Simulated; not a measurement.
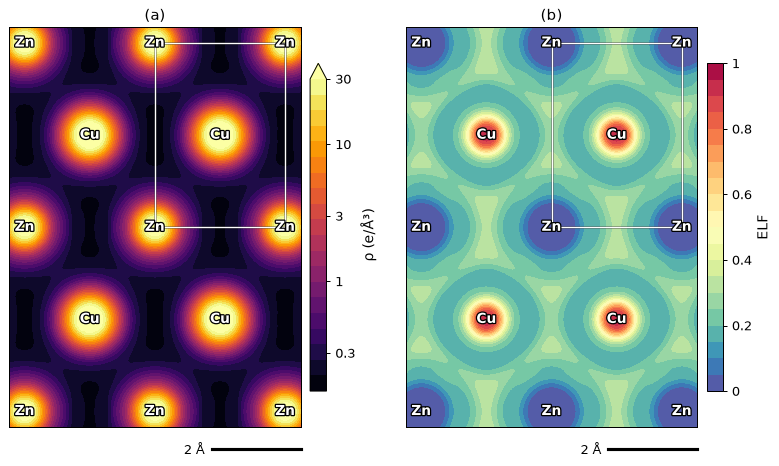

The picture shows: ZnCu. (a) valence electron density; (b) electron localisation function on the (101̄) plane of the conventional cell.

Space group Pm-3m; computed without spin polarisation.

Theory: DFT, r2SCAN, PAW with the program's default frozen-core files, scalar-relativistic; relaxation of cell and atoms.

Core electrons are frozen (PAW), and the valence fields are smoothed inside the atomic spheres.

```xyz
2
Lattice="2.9201 0.0000 0.0000 0.0000 2.9201 0.0000 0.0000 0.0000 2.9201" Properties=species:S:1:pos:R:3 pbc="T T T"
Zn    1.4600    1.4600    1.4600
Cu    0.0000    0.0000    0.0000
```

### Read the bonding off the picture.

The plane passes through Zn and Cu nuclei. Zn–Cu (2.53 Å): the density is about 0.27 e/Å³ at the midpoint; the ELF is about 0.25 at the midpoint: no localised pair shows between them. Between the atoms the lowest density in this plane is 0.16 e/Å³. The features right at Cu lie inside the PAW spheres, where the map follows smoothed inner orbitals and isn't to be read closely.

### Metal or insulator at this level of theory?

It is gapless in this calculation (a metal or semimetal).

The r2SCAN relaxation behind this (2 atoms in its input) took 15 s of wall time on one thread of Intel Xeon 6975P-C (Granite Rapids), with a peak memory of 0.49 GiB. Command: `dft run input.yaml --threads 1 --pin off --max-ram 3072MiB --backend cpu --events-out ev --progress --plain --runs-dir out`. The host was shared, and the program was a development build.
